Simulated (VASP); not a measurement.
# IrO₂: density of states

IrO₂ (space group P4₂/mnm, No. 136), with a = 4.497 Å and c = 3.175 Å. Computed with r²SCAN+rVV10 in VASP (7 × 7 × 10 k-points). The cell was relaxed with r²SCAN+rVV10. Zero is the Fermi level.

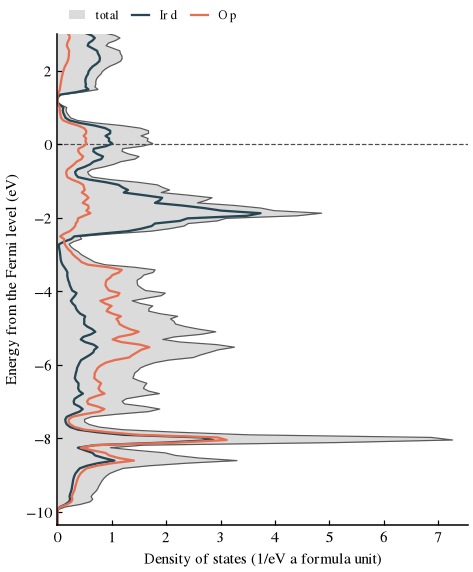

The density of states at the Fermi level is 1.8 per eV and formula unit; within 0.3 eV of it the states are mostly Ir d (about 55 %), then O p (30 %). Free of electron–phonon enhancement, the electronic heat capacity that goes with it has γ = 4.2 mJ/(mol K²). The filled states reach without a break from zero down to about −9.9 eV and hold 17 electrons a formula unit; taken together they are a mix of O p (40 %) and Ir d (40 %). The uppermost eV alone is mostly Ir d (about 55 %), then O p (30 %). The run's other 4 electrons a formula unit lie deeper. Shares are parts of the total, and like the curves by orbital they count only what lies inside spheres round the atoms. The run leaves out spin–orbit coupling, which for Ir splits and shifts bands noticeably. IrO₂ is reported in other crystal structures too.

Run time: 3 min on 4 MPI ranks of Intel Xeon Platinum 8375C at 2.90GHz (Ice Lake), shared host (VASP, SCF and DOS, r2SCAN+rVV10, IrO2, 6 atoms, k-mesh 7×7×10, cutoff 520 eV).
